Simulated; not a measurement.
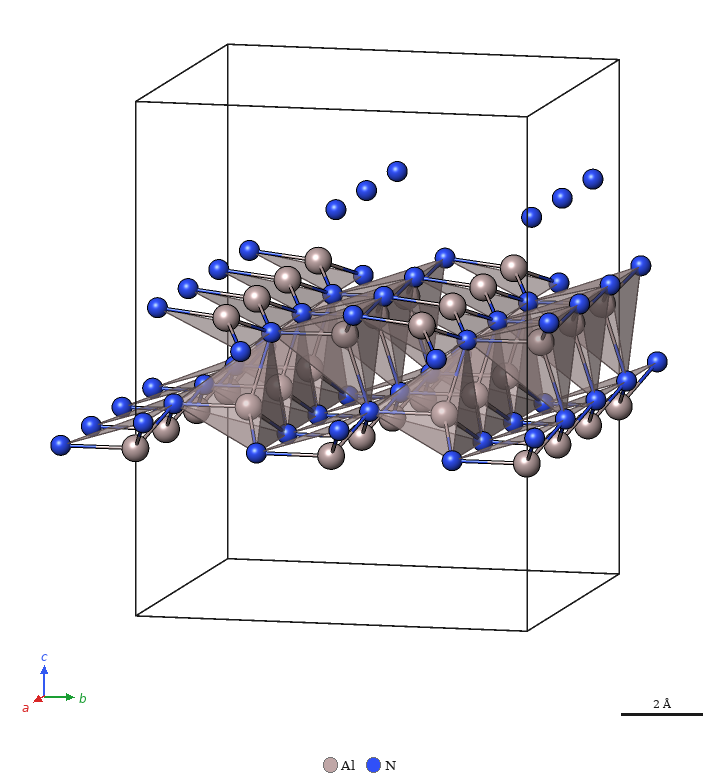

Fig. 1: The input geometry (polyhedral view of the 3 × 2 repeat of the cell, with the vacuum cut short, seen slightly off an axis; polyhedra are completed across the faces of the cell). An atom can appear more than once, as a periodic image.

## Single-point calculation of Al$_{4}$N$_{5}$

System: Al$_{4}$N$_{5}$ (slab, 9 atoms in the cell).
Method: DFT, PBE, plane waves, PAW, PAW set soft_1, spin-polarised.

The structure derives from an entry of the Crystallography Open Database. Figures and captions count atoms from 1; the log counts them from 0 in places.

Input:
```yaml
crystal:
  lattice:
    - [3.1297683445, 0.0, 0.0]
    - [0.0, 5.0173032419, 0.0]
    - [0.0, 0.0, 19.0620320396]
  atoms:
    - { symbol: Al, position: [0.0, 0.998271495, 0.2098412169] }
    - { symbol: "N", position: [0.0, 0.616728505, 0.2098412169] }
    - { symbol: Al, position: [0.5, 0.498271495, 0.257238383] }
    - { symbol: "N", position: [0.5, 0.116728505, 0.257238383] }
    - { symbol: Al, position: [0.5, 0.9915197257, 0.3577010219] }
    - { symbol: "N", position: [0.5, 0.6143669392, 0.3564124135] }
    - { symbol: Al, position: [0.0, 0.4624332462, 0.386809753] }
    - { symbol: "N", position: [0.0, 0.1112303975, 0.3967065014] }
    - { symbol: "N", position: [0.5, 0.9445637309, 0.522014688], spin: 3.0 }
kpoints:
  mp_grid: { grid: [9, 6, 1] }
hamiltonian:
  xc: pbe
  pseudopotentials: { kind: paw, paw: { folder: soft_1 } }
scf:
  occupations: { method: gaussian, width: 0.05 }
  mixing: { algorithm: anderson, beta: 0.5, ndim: 16 }
output:
  forces: true
  eigenvalues: true
magnetization:
  spin_polarized: true
efield:
  axis: 3
  dipole_correction: true
  ramp_width: 0.04
```

Launched with:
```bash
dft run input.yaml --threads 2 --pin off --max-ram 6144MiB --backend cpu --events-out ev --progress --plain --runs-dir out
```

Log:
```
Engine: dft, aarch64-unknown-linux-gnu
Pseudopotentials: kind: paw
Pseudopotential: Al, paw, valence charge 3, recommended cutoff 420 eV (normal), [file]
Pseudopotential: N, paw, valence charge 5, recommended cutoff 420 eV (normal), [file]
Functional definition: PBE
  parameter kappa = 0.804
  parameter beta = 0.06672455060314922
  exchange = pbe_x(kappa = kappa, mu = beta*pi^2/3)
  correlation = pbe_c(beta = beta)
Crystal: 9 atoms, lattice volume = 299.331 Å³
Basis set: ecut = 420 eV, 5877 PW (Γ), exchange–correlation on 48×72×256 points (8 copies of the dense FFT grid, shifted against one another)
Bands: 29, of which v1, the nominal top of the filled ones, is band 19 counted from 1 (18 counted from 0)
Symmetry: 2 space group operations
k-points: 20 of 54 (time reversal used)
Non-local potential: Al, projectors of the file, l = 0: 2, l = 1: 2, l = 2: 1
Non-local potential: N, projectors of the file, l = 0: 2, l = 1: 2, l = 2: 1
PAW form: soft (Blöchl's): semilocal exchange-correlation on the pseudo side does not see the compensation charge
PAW one-centre angular grid: Al, 110 points (default); XC on 64 Gauss nodes
PAW one-centre angular grid: N, 110 points (default); XC on 64 Gauss nodes
Starting moments: Σ|m| = 3 μB on 1 of 9 sites
Initial wavefunctions: pseudopotential atomic-orbital guess
Functional: x = pbe(κ = 0.804, μ = 0.2195149727645171), c = pbe(β = 0.06672455060314922)
SCF iter   1: F=—  HF=-4083.913870 eV  |F-HF|=—  |Δ(HF+E_count)|=         —  Δρ=5.01e-2 (↑5.01e-2 ↓4.97e-2)  dr2=4.22e1  dr2_m=1.25e-2  M=3.000 μB ∫|m|=3.003 μB  β_m=0.50  ethr=3.10e-3  p=0.000 e·Å  D=1.90e-6 V/Å  ΔV_dip=-0.00 eV  dr2_dipole=2.96e-2  V_vac-E_F(+/−)=7.60/7.60 eV  ⟨swp⟩=9.3  Hψ=7271  notcnv=0  defer=6
efield: sawtooth ramp at fractional position 0.8459 (placed from the atoms, in the widest stretch of the axis that holds none; the zero of the levels goes with the place), width 0.0400; the density the first Hamiltonian is built on has a dipole p = 0.000 e·Å; the dipole correction subtracts the counter field D = 1.90e-6 V/Å, which shifts the + side's vacuum level by -0.00 eV against the − side's; the planar-averaged density in the ramp window peaks in size at 2.4e-6 e/Å³
preconditioner: auto → none  [insulator: Δε(μ)=1.372 eV  Ē_g=13.150 eV  σ=0.050 eV  W_gap=1.00  n_scr=28 (ndim 16)  ℏωp=13.1 eV  f_vac=0.528  D(μ)=0.00/eV (n_scr^D=0)  ε∞_Penn≈2.0]
SCF iter   2: F=—  HF=-4075.641896 eV  |F-HF|=—  |Δ(HF+E_count)|=    8.27e0  Δρ=4.74e-2 (↑4.13e-2 ↓4.74e-2)  dr2=3.36e1  dr2_m=3.20e-1  M=2.113 μB ∫|m|=2.269 μB  β_m=0.50  ethr=3.10e-3  p=-0.156 e·Å  D=-9.46e-2 V/Å  ΔV_dip=1.80 eV  dr2_dipole=1.65e-1  V_vac-E_F(+/−)=4.20/2.39 eV  ⟨swp⟩=4.8  Hψ=3701  notcnv=0  defer=227  κ⁻¹=1.0e0(r=1)
preconditioner: auto → LDOS  [metal: Δε(μ)=0.014 eV  Ē_g=9.883 eV  σ=0.050 eV  W_gap=0.15  n_scr=28 (ndim 16)  ℏωp=13.1 eV  f_vac=0.550  D(μ)=4.84/eV (n_scr^D=24)  β=0.5 kept]
spin=Collinear: LDOS preconditioning applied to the charge; magnetization (m = ρ↑ − ρ↓) channel mixes plain (no charge-response kernel on spin).
SCF iter   3: F=—  HF=-4071.559897 eV  |F-HF|=—  |Δ(HF+E_count)|=    4.08e0  Δρ=1.14e-2 (↑1.14e-2 ↓1.08e-2)  dr2=1.53e0  dr2_m=1.36e-1  M=3.000 μB ∫|m|=3.008 μB  β_m=1.00  ethr=3.10e-3  p=-0.087 e·Å  D=-5.25e-2 V/Å  ΔV_dip=1.00 eV  dr2_dipole=8.30e-5  V_vac-E_F(+/−)=6.50/5.50 eV  ⟨swp⟩=4.0  Hψ=3002  notcnv=0  defer=170  κ⁻¹=1.1e-1(r=2)
SCF iter   4: F=—  HF=-4071.325777 eV  |F-HF|=—  |Δ(HF+E_count)|=   2.34e-1  Δρ=4.48e-3 (↑4.48e-3 ↓4.28e-3)  dr2=2.45e-1  dr2_m=3.60e-4  M=3.000 μB ∫|m|=3.014 μB  β_m=1.00  ethr=3.10e-3  p=-0.130 e·Å  D=-7.88e-2 V/Å  ΔV_dip=1.50 eV  dr2_dipole=1.80e-3  V_vac-E_F(+/−)=6.00/4.50 eV  ⟨swp⟩=3.0  Hψ=2056  notcnv=0  defer=210  κ⁻¹=6.8e-3(r=3)
SCF iter   5: F=—  HF=-4071.305216 eV  |F-HF|=—  |Δ(HF+E_count)|=   2.06e-2  Δρ=2.67e-3 (↑2.46e-3 ↓2.67e-3)  dr2=9.70e-2  dr2_m=4.67e-4  M=3.000 μB ∫|m|=3.015 μB  β_m=2.00  ethr=6.63e-4  p=-0.110 e·Å  D=-6.67e-2 V/Å  ΔV_dip=1.27 eV  dr2_dipole=3.09e-4  V_vac-E_F(+/−)=5.79/4.52 eV  ⟨swp⟩=2.4  Hψ=1947  notcnv=0  defer=210
Mixer restart at iter 5: flushing history
spin-set hold released at iteration 5 (site moments contracting): the magnetisation degrees of freedom join the quasi-Newton model from the next iteration; the mixer history was flushed
SCF iter   6: F=—  HF=-4071.308235 eV  |F-HF|=—  |Δ(HF+E_count)|=   3.02e-3  Δρ=2.13e-3 (↑2.13e-3 ↓2.12e-3)  dr2=8.49e-2  dr2_m=5.22e-5  M=3.000 μB ∫|m|=3.021 μB  β_m=2.00  ethr=2.62e-4  p=-0.094 e·Å  D=-5.71e-2 V/Å  ΔV_dip=1.09 eV  dr2_dipole=5.22e-3  V_vac-E_F(+/−)=5.35/4.26 eV  ⟨swp⟩=3.6  Hψ=2215  notcnv=0  defer=196  κ⁻¹=1.0e0(r=1)
SCF iter   7: F=—  HF=-4071.292046 eV  |F-HF|=—  |Δ(HF+E_count)|=   1.62e-2  Δρ=7.50e-4 (↑7.50e-4 ↓7.31e-4)  dr2=4.26e-3  dr2_m=3.28e-5  M=3.000 μB ∫|m|=3.021 μB  β_m=2.00  ethr=2.29e-4  p=-0.114 e·Å  D=-6.90e-2 V/Å  ΔV_dip=1.31 eV  dr2_dipole=1.23e-5  V_vac-E_F(+/−)=5.63/4.31 eV  ⟨swp⟩=3.2  Hψ=1861  notcnv=0  defer=198  κ⁻¹=1.3e-1(r=2)
SCF iter   8: F=—  HF=-4071.293440 eV  |F-HF|=—  |Δ(HF+E_count)|=   1.39e-3  Δρ=3.42e-4 (↑3.42e-4 ↓2.69e-4)  dr2=2.98e-3  dr2_m=2.49e-5  M=3.000 μB ∫|m|=3.020 μB  β_m=2.00  ethr=1.15e-5  p=-0.109 e·Å  D=-6.56e-2 V/Å  ΔV_dip=1.25 eV  dr2_dipole=4.65e-4  V_vac-E_F(+/−)=5.59/4.34 eV  ⟨swp⟩=2.3  Hψ=1974  notcnv=0  defer=204  κ⁻¹=3.0e-2(r=3)
SCF iter   9: F=—  HF=-4071.293133 eV  |F-HF|=—  |Δ(HF+E_count)|=   3.07e-4  Δρ=1.37e-4 (↑1.08e-4 ↓1.37e-4)  dr2=1.16e-4  dr2_m=1.49e-5  M=3.000 μB ∫|m|=3.020 μB  β_m=2.00  ethr=8.04e-6  p=-0.116 e·Å  D=-7.00e-2 V/Å  ΔV_dip=1.33 eV  dr2_dipole=2.57e-6  V_vac-E_F(+/−)=5.60/4.27 eV  ⟨swp⟩=2.2  Hψ=1426  notcnv=0  defer=204  κ⁻¹=3.7e-3(r=4)
SCF iter  10: F=—  HF=-4071.293155 eV  |F-HF|=—  |Δ(HF+E_count)|=   2.25e-5  Δρ=4.21e-5 (↑4.21e-5 ↓3.56e-5)  dr2=1.20e-5  dr2_m=1.45e-6  M=3.000 μB ∫|m|=3.021 μB  β_m=2.00  ethr=3.13e-7  p=-0.116 e·Å  D=-6.99e-2 V/Å  ΔV_dip=1.33 eV  dr2_dipole=7.26e-7  V_vac-E_F(+/−)=5.61/4.28 eV  ⟨swp⟩=2.0  Hψ=1624  notcnv=0  defer=204  κ⁻¹=3.6e-4(r=5)
SCF iter  11: F=—  HF=-4071.292725 eV  |F-HF|=—  |Δ(HF+E_count)|=   4.31e-4  Δρ=2.96e-5 (↑2.84e-5 ↓2.96e-5)  dr2=1.11e-5  dr2_m=5.18e-7  M=3.000 μB ∫|m|=3.021 μB  β_m=2.00  ethr=3.24e-8  p=-0.116 e·Å  D=-7.04e-2 V/Å  ΔV_dip=1.34 eV  dr2_dipole=2.19e-6  V_vac-E_F(+/−)=5.62/4.27 eV  ⟨swp⟩=2.0  Hψ=1731  notcnv=0  defer=204  κ⁻¹=1.2e-4(r=6)
SCF iter  12: F=—  HF=-4071.292725 eV  |F-HF|=—  |Δ(HF+E_count)|=   1.00e-7  Δρ=9.11e-6 (↑9.11e-6 ↓8.10e-6)  dr2=3.58e-7  dr2_m=7.92e-8  M=3.000 μB ∫|m|=3.021 μB  β_m=2.00  ethr=2.99e-8  p=-0.116 e·Å  D=-7.01e-2 V/Å  ΔV_dip=1.34 eV  dr2_dipole=7.64e-9  V_vac-E_F(+/−)=5.61/4.28 eV  ⟨swp⟩=2.2  Hψ=1493  notcnv=0  defer=204  κ⁻¹=8.4e-6(r=7)
iter 13 did not close the SCF: its close was put off for a magnetic moment that had not settled (scf_convergence_deferred on its scf_iter line)
SCF iter  13: F=-4071.292725 eV  HF=-4071.292725 eV  |F-HF|=1.28e-7  |Δ(HF+E_count)|=   5.87e-7  Δρ=4.48e-6 (↑4.48e-6 ↓3.75e-6)  dr2=7.74e-8  dr2_m=1.84e-8  M=3.000 μB ∫|m|=3.021 μB  β_m=2.00  ethr=2.70e-10  p=-0.116 e·Å  D=-7.01e-2 V/Å  ΔV_dip=1.34 eV  dr2_dipole=8.95e-10  V_vac-E_F(+/−)=5.61/4.28 eV  ⟨swp⟩=19.9  Hψ=8767  notcnv=0  κ⁻¹=1.6e-6(r=8)
iter 14 met the thresholds in force, and the SCF goes on: an eigenvalue changes by 2.87 meV, over its tolerance of 0.50 meV (output.eigenvalues, Limitations)
SCF iter  14: F=-4071.292726 eV  HF=-4071.292725 eV  |F-HF|=1.62e-8  |Δ(HF+E_count)|=   1.44e-7  Δρ=1.48e-6 (↑1.48e-6 ↓1.47e-6)  dr2=1.70e-8  dr2_m=8.65e-10  M=3.000 μB ∫|m|=3.021 μB  β_m=2.00  ethr=2.09e-10  p=-0.116 e·Å  D=-7.01e-2 V/Å  ΔV_dip=1.34 eV  dr2_dipole=8.00e-10  V_vac-E_F(+/−)=5.61/4.28 eV  ⟨swp⟩=6.1  Hψ=4700  notcnv=0  κ⁻¹=5.3e-7(r=9)
SCF iter  15: F=-4071.292726 eV  HF=-4071.292726 eV  |F-HF|=1.14e-9  |Δ(HF+E_count)|=   2.28e-8  Δρ=5.54e-7 (↑5.46e-7 ↓5.54e-7)  dr2=2.94e-9  dr2_m=1.71e-10  M=3.000 μB ∫|m|=3.021 μB  ethr=4.60e-11  p=-0.116 e·Å  D=-7.01e-2 V/Å  ΔV_dip=1.34 eV  dr2_dipole=2.35e-10  V_vac-E_F(+/−)=5.61/4.28 eV  ⟨swp⟩=5.4  Hψ=3998  notcnv=0
SCF 1 converged in 15 iterations: F = -4071.292726 eV  dr2 = 2.94e-9
  greatest PAW one-centre occupation: 0.866 electrons in one spin orbital (limit 2), on the N atom at site 8 (counted from 0), in its partial waves of l = 0
```

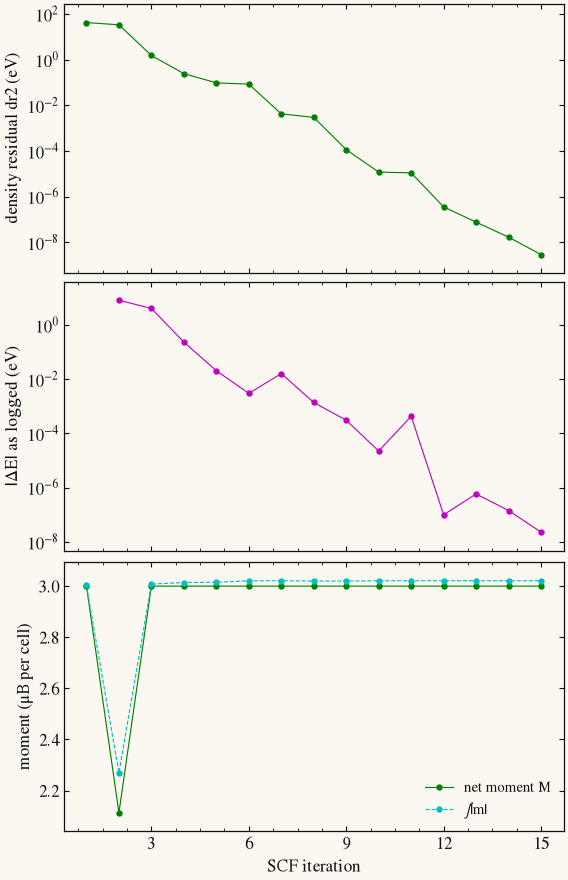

Fig. 2: Convergence of the self-consistent field: density residual dr2, size of the energy change and magnetic moment against the SCF iteration. The residual falls at every step. The net moment starts and ends at 3.0 μB per cell, with excursions between 2.1 and 3.0 on the way.

```
this state was not tested for a lower state beside it, because the mixer in use, unlike msr1, does not test its closes by its own steps (another_mixer; see scf.mixing.algorithm and scf.lower_state_search)
SCF converged after 15 iterations
an eigenvalue changed by more than its tolerance at an iteration that met the thresholds in force, so the SCF went on 1 time: the last check found none over its tolerance
Magnetization: 3.0000 μB (20.0000 up, 17.0000 down)
Absolute magnetization: 3.0208 μB (∫|ρ↑−ρ↓|, with the PAW one-centre terms)
Spin contamination: 0.0038 ħ² per cell (⟨S²⟩ above its minimum at these occupations)
Per-site moments (μB) at R_I (Å): [(0.0008163057762486376, 0.7846595501556954), (0.003063516962713137, 0.7846595501556956), (0.0001807815286284833, 0.7846595501556956), (0.0035635759382573293, 0.7846595501556954), (0.0008955068874028914, 0.7563994903212699), (0.0073557594138263975, 0.7567666138438721), (0.0006592488980316117, 0.7310164572814282), (0.06984004472403825, 0.7310164572814282), (2.654767662372379, 1.2273984878738398)]
Free energy (F): -4071.292726 eV
Harris-Foulkes:  -4071.292726 eV  (|F-HF|=1.14e-9)
Internal energy: -4071.292726 eV  (E = F + TS)
E sigma→0 (E₀):  -4071.292726 eV
Fermi energy:    -0.917409 eV
Dipole field:    D = -0.070141 V/Å  (p = -0.116027 e·Å, saw-weighted, corrected)
Work function:   Φ+ = 5.6120 eV   Φ− = 4.2750 eV
Levels:          The Fermi level and band energies are counted from a zero that moves with the ramp; work functions are not
--- Per-component energies (eV) ---
  E_band       = -255.838409
  E_kinetic    = 730.289432
  E_local      = -11676.671251  (includes V_loc(G=0)·N_el)
  E_nonlocal   = 218.004710
  E_hartree    = 5540.006888
  E_xc         = -446.644891
  E_vxc        = -490.836088  (∫ρ·V_xc dr)
  E_paw        = -2517.618850  (= ΣΔE_a)
  E_vpaw       = -115.055582  (= ΣTr[D̂ρ^β])
  E_aug_tail   = 0.004245  (compensation charges beyond the density's cutoff)
  E_efield     = 0.004069  (sawtooth field / dipole correction)
  E_vefield    = -1.587599  (∫n·V_field dr)
  E_ewald      = 4081.332921
  E_smearing   = -0.000000  (= −TS)
  E_closure    = 0.000000  (closes the sum)
  Σ components = -4071.292726   (vs F -4071.292726, Δ=0.00e0)
--- Forces (eV/Å), atoms counted from 1 ---
  atom   1  Al     0.00000000    -1.64302490     2.27496735
  atom   2  N      0.00000000     0.72457476     0.76463745
  atom   3  Al     0.00000000     0.82129539    -1.92498671
  atom   4  N      0.00000000     0.11008529    -1.09737858
  atom   5  Al     0.00000000    -0.11082331     0.06388948
  atom   6  N      0.00000000    -0.06340496    -0.06720333
  atom   7  Al     0.00000000     0.18482463     0.19992657
  atom   8  N      0.00000000     0.03886428    -0.21657938
  atom   9  N      0.00000000    -0.06241061     0.00272629
  max |Σ_I F_I| component: 1.94e-5 eV/Å
--- Band table (eV; the first three rows and the last of 40) ---
  k-point 0 ↑: bands = ["-16.8140", "-15.6687", "-15.1354", "-14.4636", "-13.7274", "-7.4941", "-6.6576", "-5.8040", "-5.0230", "-4.2028", "-3.8316", "-3.6112", "-3.3136", "-3.1646", "-2.6474", "-2.5074", "-2.3634", "-2.0498", "-1.6293", "-1.6089", "-0.0894", "1.6703", "3.2982", "3.7483", "4.1230", "4.4053", "4.9684", "5.2192", "5.4508"]
  k-point 1 ↑: bands = ["-16.7277", "-15.6584", "-15.1512", "-14.5508", "-13.8241", "-7.2235", "-6.7784", "-5.3599", "-5.3169", "-4.1562", "-3.8105", "-3.6537", "-3.3099", "-3.0652", "-2.9131", "-2.6690", "-2.3819", "-2.1123", "-1.6626", "-1.6393", "0.1509", "1.7790", "3.4365", "3.5446", "4.1244", "4.3680", "5.0905", "5.1979", "5.5745"]
  k-point 2 ↑: bands = ["-16.4932", "-15.7289", "-15.1810", "-14.6610", "-14.0438", "-6.8685", "-6.4754", "-5.7955", "-4.5284", "-4.1245", "-4.0451", "-3.7592", "-3.5448", "-3.3281", "-2.9379", "-2.7083", "-2.4062", "-2.1862", "-1.7771", "-1.7292", "0.3425", "2.0252", "3.4431", "3.8631", "4.1278", "4.6963", "5.0394", "5.4180", "5.8847"]
  k-point 19 ↓: bands = ["-15.4773", "-15.0102", "-14.0904", "-13.4973", "-10.3658", "-7.5284", "-7.1366", "-7.0216", "-6.5456", "-4.2872", "-4.2055", "-3.5225", "-3.2168", "-3.0684", "-2.9197", "-2.0767", "-1.6036", "-0.0618", "0.6368", "0.8107", "1.4228", "2.4342", "3.4162", "4.0216", "4.5445", "4.7734", "6.0987", "6.7178", "7.1334"]
```

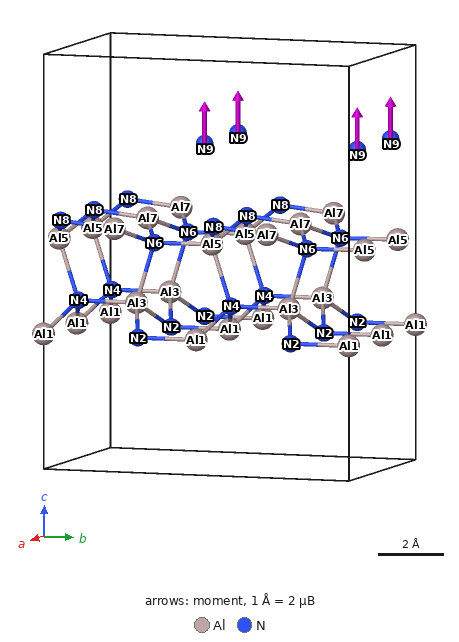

Fig. 3: Magnetic moments of the sites as pink arrows (ball-and-stick view of the 2 × 2 repeat of the cell, with the vacuum cut short, seen slightly off an axis; atoms are numbered from 1 in the order of the input); small moments hardly show. The run is collinear, so the axis drawn is arbitrary. Site moments: N9 (2.65 μB); N8 (0.07 μB). They are counted near the atoms and needn't add up to the moment of the cell.

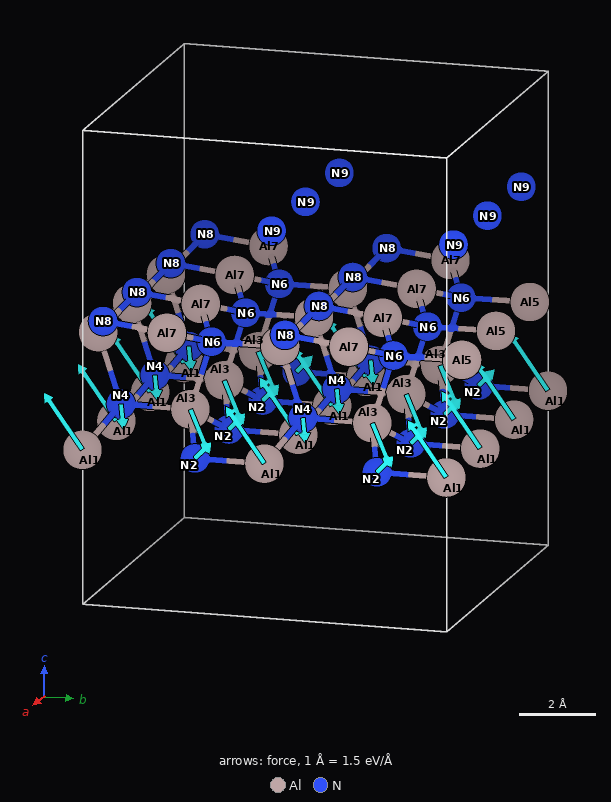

Fig. 4: Forces on the atoms as teal arrows (ball-and-stick view of the 3 × 2 repeat of the cell, with the vacuum cut short, seen slightly off an axis; atoms are numbered from 1 in the order of the input); the smallest are left out. The largest act on Al1 (2.81 eV/Å); Al3 (2.09 eV/Å); N4 (1.10 eV/Å); N2 (1.05 eV/Å). The geometry is not a stationary point of this energy.

Results in brief:

- outcome: converged
- electrons treated: 37
- free energy: −4071.2927 eV
- Fermi energy: −0.917 eV
- gap on the k-point mesh: 1.30 eV
- net moment of the cell: 3.00 μB
- integrated absolute moment: 3.02 μB
- largest force (length of the vector): 2.806 eV/Å
- hardware: 2 threads of Arm Neoverse N1, 98 GiB of memory available, shared host
- wall time: 60 s (CPU time 1.9 min)
- peak memory: 0.62 GiB

Notes:

Settings chosen away from the usual ones: scf.mixing.algorithm set to anderson; scf.mixing.beta set to 0.5; scf.mixing.ndim set to 16; basis.ecutwfc removed. The program warns: the state was not tested for a lower one.
